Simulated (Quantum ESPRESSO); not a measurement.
# Electron bands of CaS

Oldhamite (CaS) (space group Fm3̄m, No. 225), a = 5.686 Å. These bands were calculated in Quantum ESPRESSO with the PBE functional (a plane-wave cutoff of 762 eV). Dots are the computed points. Zero is the top of the valence band.

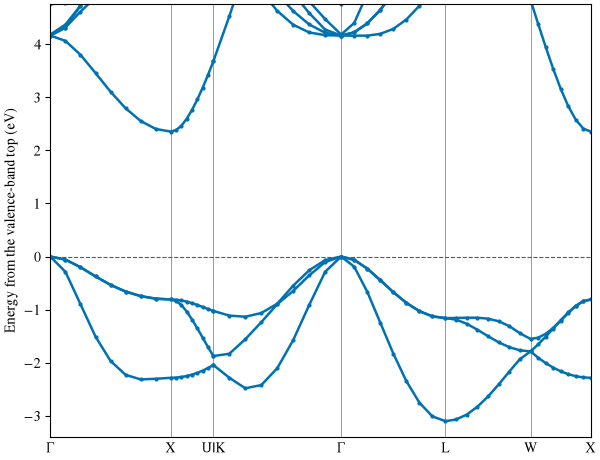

## Exercises

1. Where on the path is the highest filled state?
2. Where does the lowest empty state lie?
3. Is the gap on this path direct, and how large is it?

## Answers

1. At Γ.
2. At X.
3. Indirect, 2.35 eV; the smallest vertical gap is 3.16 eV.

Gaps from PBE tend to fall short of measured ones, often by a third or more.

Measured cost of this study's runs, whether or not they are used above (Quantum ESPRESSO's pw.x, PBE, CaS, 2 atoms, cutoff 56 Ry), all on 4 MPI ranks of AMD EPYC 7R43 (Zen 3), shared host:

| run | k-mesh | wall time |
| --- | --- | --- |
| SCF | 6×6×6 | 3.5 s |
| bands at fixed density | – | 3.5 s |

Each time is that of one step. Some steps read the files of earlier runs, which need not all be listed here.

[This study's Quantum ESPRESSO runs used version 7.5.]
